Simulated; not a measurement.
Run report: Ti, single-point calculation

Ti (Fm-3m, 1 atom in the cell), computed with DFT, r2SCAN, plane waves, PAW, no spin polarisation.

The structure derives from an entry of the Crystallography Open Database. Some settings of this run were made unusual or wrong on purpose. Figures and captions count atoms from 1; the log counts them from 0 in places.

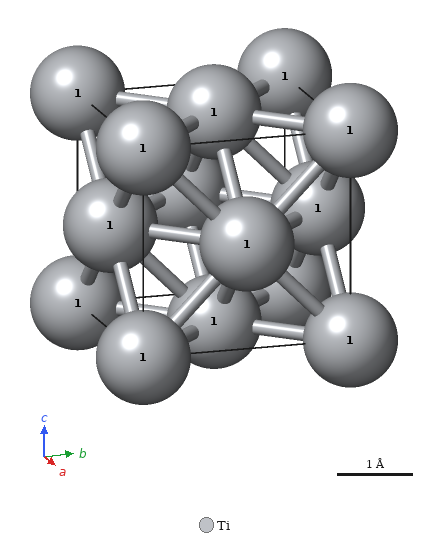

Figure 1. The structure as given in the input (ball-and-stick view of the cell 4 times as large as that of the calculation, set on its symmetry axes, seen slightly off an axis; atoms are numbered from 1 in the order of the input). An atom can appear more than once, as a periodic image.

### Input file
```yaml
crystal:
  lattice:
    - [0.0, 1.45285068, 1.45285068]
    - [1.45285068, 0.0, 1.45285068]
    - [1.45285068, 1.45285068, 0.0]
  atoms:
    - { symbol: Ti, position: [0.0, 0.0, 0.0] }
basis:
  ecutwfc: 500
kpoints:
  mp_grid: { grid: [18, 18, 18] }
hamiltonian:
  xc: r2scan
scf:
  occupations: { method: gaussian, width: 0.1 }
  max_iter: 75
output:
  forces: true
  eigenvalues: true
  stress: true
```

Machine: 1 thread of Arm Neoverse V2, 24 GiB of memory available, shared host.

Run as:
```bash
dft run input.yaml --threads 1 --pin off --max-ram 2560MiB --backend cpu --events-out ev --progress --plain --runs-dir out
```

### Output
```
Engine: dft, aarch64-unknown-linux-gnu
Pseudopotentials: kind: paw
Pseudopotential: Ti, paw, valence charge 12, recommended cutoff 500 eV (meta_gga), Ti.paw
Functional definition: r2SCAN
  parameter k0 = 0.174
  parameter k1 = 0.065
  parameter a1 = 4.9479
  exchange = r2scan_x(k0 = k0, k1 = k1, a1 = a1)
  correlation = r2scan_c
Crystal: 1 atoms, lattice volume = 6.133 Å³
Basis set: ecut = 500 eV, 169 PW (Γ), exchange–correlation on 60×60×60 points (64 copies of the dense FFT grid, shifted against one another)
Bands: 10, of which v1, the nominal top of the filled ones, is band 6 counted from 1 (5 counted from 0)
Symmetry: 48 space group operations
Space group: Fm-3m (ITA 225), of the structure as read, at distance tolerance 1.8e-5 Å
k-points: 195 of 5832
Non-local potential: Ti, projectors of the file, l = 0: 3, l = 1: 2, l = 2: 3, l = 3: 1
PAW form: soft (Blöchl's): semilocal exchange-correlation on the pseudo side does not see the compensation charge
PAW frozen core: Ti, regenerated for the run's functional (the file was generated under x = pbe(κ = 0.804, μ = 0.2195149727645171), c = pbe(β = 0.06672455060314922))
PAW one-centre angular grid: Ti, 590 points (default); XC on 160 Gauss nodes
Initial density: superposition of atomic densities (neutral atoms: chi_scale 0, normalization atom), corrected by the library's trained network
Initial wavefunctions: pseudopotential atomic-orbital guess
Functional: x = r2scan, c = r2scan; τ floored in thin density (d = 2e-4 eV/Å³)
SCF iter   1: F=—  HF=-2501.177915 eV  |F-HF|=—  |Δ(HF+E_count)|=         —  Δρ=6.80e-1  dr2=1.70e1  dr2_τ=7.42e-1  ethr=1.77e-3  ⟨swp⟩=4.1  Hψ=10311  notcnv=0
preconditioner: auto → none  [metal: Δε(μ)=0.005 eV  Ē_g=30.477 eV  σ=0.100 eV  W_gap=0.03  n_scr=0 (ndim 8)  ℏωp=47.4 eV  f_vac=0.094  D(μ)=0.46/eV (n_scr^D=0)]
SCF iter   2: F=—  HF=-2495.185976 eV  |F-HF|=—  |Δ(HF+E_count)|=    5.99e0  Δρ=1.86e-1  dr2=1.11e0  dr2_τ=3.81e-1  ethr=1.77e-3  ⟨swp⟩=3.7  Hψ=6467  notcnv=0  defer=8
SCF iter   3: F=—  HF=-2495.101230 eV  |F-HF|=—  |Δ(HF+E_count)|=   8.47e-2  Δρ=4.74e-2  dr2=4.87e-2  dr2_τ=3.44e-3  ethr=1.77e-3  ⟨swp⟩=2.9  Hψ=4283  notcnv=0  defer=8
SCF iter   4: F=—  HF=-2495.119244 eV  |F-HF|=—  |Δ(HF+E_count)|=   1.80e-2  Δρ=4.31e-3  dr2=4.12e-4  dr2_τ=2.74e-5  ethr=4.06e-4  ⟨swp⟩=2.5  Hψ=3399  notcnv=0  defer=8
SCF iter   5: F=—  HF=-2495.119662 eV  |F-HF|=—  |Δ(HF+E_count)|=   4.18e-4  Δρ=1.05e-3  dr2=1.81e-5  dr2_τ=2.68e-6  ethr=3.43e-6  ⟨swp⟩=2.6  Hψ=2802  notcnv=0  defer=8
SCF iter   6: F=—  HF=-2495.119694 eV  |F-HF|=—  |Δ(HF+E_count)|=   3.19e-5  Δρ=9.14e-5  dr2=2.72e-7  dr2_τ=4.17e-9  ethr=1.51e-7  ⟨swp⟩=2.1  Hψ=2959  notcnv=0  defer=8
SCF iter   7: F=-2495.119694 eV  HF=-2495.119694 eV  |F-HF|=4.77e-10  |Δ(HF+E_count)|=   9.32e-8  Δρ=1.28e-5  dr2=3.74e-9  dr2_τ=4.90e-10  ethr=8.33e-10  ⟨swp⟩=5.5  Hψ=10426  notcnv=0
SCF 1 converged in 7 iterations: F = -2495.119694 eV  dr2 = 3.74e-9
  greatest PAW one-centre occupation: 1.017 electrons in one spin orbital (limit 2), on the Ti atom at site 0 (counted from 0), in its partial waves of l = 1
```

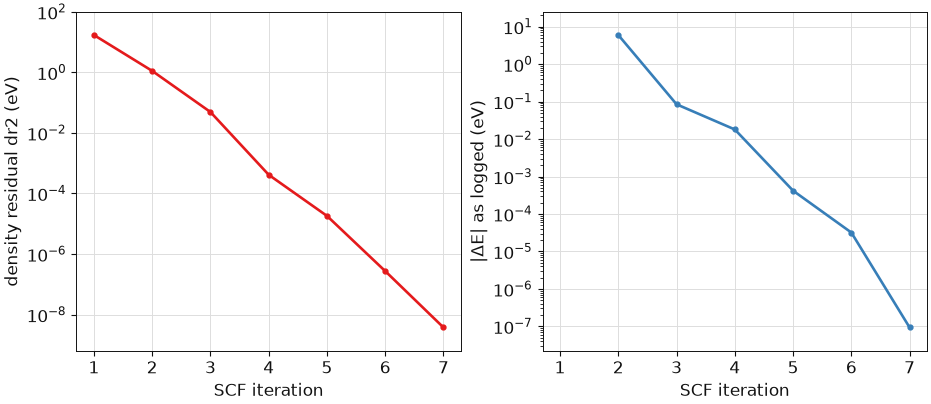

Figure 2. Convergence of the self-consistent field: density residual dr2 and size of the energy change against the SCF iteration. The residual falls at every step.

```
SCF converged after 7 iterations
Free energy (F): -2495.119694 eV
Harris-Foulkes:  -2495.119694 eV  (|F-HF|=4.77e-10)
Internal energy: -2495.117296 eV  (E = F + TS)
E sigma→0 (E₀):  -2495.118495 eV
Entropy (-TS):   -0.002398 eV (-2.398 meV/atom)
Fermi energy:    39.891092 eV
--- Per-component energies (eV) ---
  E_band       = 137.816047
  E_kinetic    = 319.401166
  E_local      = -191.886643  (includes V_loc(G=0)·N_el)
  E_nonlocal   = 23.256679
  E_hartree    = 164.612346
  E_xc         = -102.045351
  E_vxc        = -146.990279  (∫ρ·V_xc dr)
  E_paw        = -1072.291426  (= ΣΔE_a)
  E_vpaw       = -205.456434  (= ΣTr[D̂ρ^β])
  E_aug_tail   = 0.000096  (compensation charges beyond the density's cutoff)
  E_vtau       = 10.268202  (kinetic-family band-sum trace: ∫τ·v_τ [+ j·A + Jᵃ·Aᵃ] dr)
  E_ewald      = -1635.910707
  E_core_change = -0.253457  (= ΣΔE_core)
  E_smearing   = -0.002398  (= −TS)
  E_closure    = 0.000000  (closes the sum)
  Σ components = -2495.119694   (vs F -2495.119694, Δ=0.00e0)
--- Forces (eV/Å), atoms counted from 1 ---
  atom   1  Ti    -0.00000000    -0.00000000     0.00000000
  max |Σ_I F_I| component: 5.14e-32 eV/Å
--- Stress (GPa, compression-positive) ---
      539.748606       0.000000      -0.000000
        0.000000     539.748606      -0.000000
        0.000000       0.000000     539.748606
  P = ⅓ Tr σ = 539.7486 GPa (5397.486 kbar)
--- Band table (eV; the first three rows and the last of 195) ---
  k-point 0: bands = ["-22.9441", "9.7729", "9.7729", "9.7729", "38.4365", "39.5390", "39.5390", "39.5390", "45.5502", "45.5502"]
  k-point 1: bands = ["-22.8502", "9.4234", "9.7332", "9.7332", "38.6730", "39.4188", "39.6785", "39.6785", "45.4171", "45.4171"]
  k-point 2: bands = ["-22.5733", "8.4432", "9.6206", "9.6206", "38.3739", "40.0381", "40.0381", "40.0967", "45.1129", "45.1129"]
  k-point 194: bands = ["-17.4244", "2.3112", "3.3004", "5.4568", "33.9960", "37.7848", "40.7535", "44.5587", "51.0601", "66.3708"]
```

### Outcome

```csv
quantity,value
outcome,converged
space group (tolerance 0.01 Å),Fm-3m (225)
electrons treated,12
free energy,−2495.1197 eV
Fermi energy,39.891 eV
gap on the k-point mesh,none (metallic)
pressure,539.75 GPa
largest force (length of the vector),under 0.001 eV/Å
wall time,2.3 s
peak memory,0.25 GiB
```

### What went wrong

The input was spoiled on purpose: a lattice far too small (`crystal.lattice`). The atoms are squeezed together and the pressure is enormous. The run converged all the same; its numbers are those of the faulty input and shouldn't be used.
